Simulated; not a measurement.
# Vibrational spectrum of crystalline LiHg

LiHg (space group Pm3̄m, No. 221), a = 3.257 Å. Frequencies computed with PBEsol by linear response on a 3 × 3 × 3 mesh of wavevectors (a plane-wave cutoff of 420 eV and 12 × 12 × 12 k-points), at the computed lattice constants. Acoustic and optical branches have colours of their own. The density of states beside it is slightly smoothed.

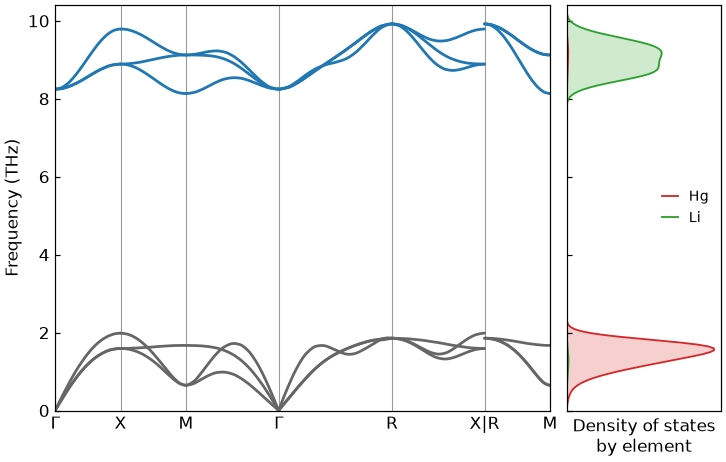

A gap from 1.98 to 8.13 THz parts the acoustic from the optical branches. Under the gap Hg carries nearly 100 % of the kinetic energy, over it Li carries nearly 100 %. Half of the modes lie below 1.98 THz, and the density of states is highest near 1.56 THz. The slopes of the acoustic branches next to Γ give speeds of sound towards X of 1.8 km/s for the two transverse waves and 2.2 km/s for the longitudinal one. Along Γ–X, for example, the two lowest branches coincide: they are the transverse acoustic pair, which reaches 1.59 THz at X. With these modes the heat capacity at 300 K is 92 % of the Dulong–Petit value.

Measured cost: 2.2 min on 2 threads of AMD EPYC 7R43 (Zen 3), shared host (DFPT phonons, PBEsol, LiHg, 2 atoms, k-mesh 12×12×12, cutoff 420 eV, q-mesh 3×3×3).
